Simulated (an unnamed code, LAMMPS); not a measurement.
## Aqueous N(CH3)4+ and OH-, 1.5 mol of salt per kg of water at 300 K (127 atoms): a reference run and its variants

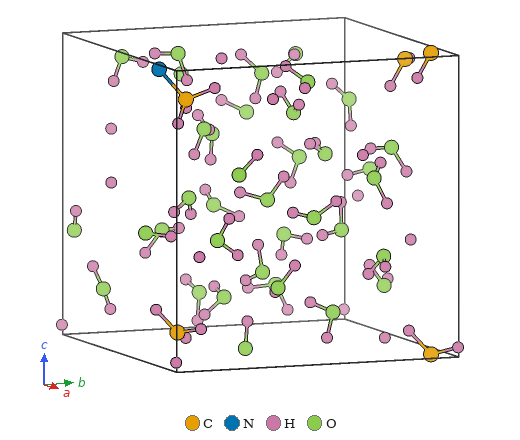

The cell (carbon orange, nitrogen blue, hydrogen pink, oxygen green). Bonds to atoms that aren't drawn are left out. Some periodic images of atoms are drawn too.

Density of this cell: 1.00 g/cm³. The cell holds 127 atoms: 4 C, 1 N, 85 H and 37 O. Cell: a = 10.699 Å, b = 10.699 Å, c = 10.699 Å, α = 90.0°, β = 90.0°, γ = 90.0°. 36 H2O, 1 N(CH3)4+, 1 OH- placed at random, at 1 g/cm³; overlaps pushed apart, then 10 ps at 420 K with MMFF94 bonds, angles, torsions, charges and radii (Halgren, J. Comput. Chem. 17, 490 (1996)) in harmonic and 12-6 forms; SPC/E water (Berendsen, Grigera and Straatsma, J. Phys. Chem. 91, 6269 (1987)). Snapshot after 20 ps at 300 K and fixed volume.

Geometry: as in the input.

Reference run: Kohn-Sham DFT, PBE+D3(BJ), PAW (set soft_2), plane waves (unnamed code), cutoff 420 eV, Γ point, fixed occupations.

- r.m.s. force component: 0.5413 eV/Å
- pressure: -2.307 GPa
- gap (highest filled to lowest empty level): 3.873 eV
- SCF cycles: 9
- time: 12 s on 4 threads of Arm Neoverse V2, shared host

Variants, in no order:
A. functional PBE0+D3(BJ)
B. support functions medium
C. functional PBEsol+D3(BJ)
D. cutoff 500 eV
E. JTH PAW set (1380 eV)

**Question.** Rank the variants by how far their forces lie from the reference's, least first.

D, B, E, C, A.

| variant | Δ force, r.m.s. (meV/Å) | share of r.m.s. force (%) |
| --- | --- | --- |
| D. cutoff 500 eV | 5.82 | 1.07 |
| B. support functions medium | 11.8 | 2.19 |
| E. JTH PAW set (1380 eV) | 26.8 | 4.95 |
| C. functional PBEsol+D3(BJ) | 115 | 21.3 |
| A. functional PBE0+D3(BJ) | 336 | 62.1 |

[Hosts, paths, dates, database ids (printed as entryN), source tags and the programs' standing remarks are cut or masked in the printed files.]

[The MMFF94 radii named for the starting cell were scaled by 0.96; in molecules described by MMFF94, hydrogen bound to N, O or S took a small fixed 12-6 site in their place.]
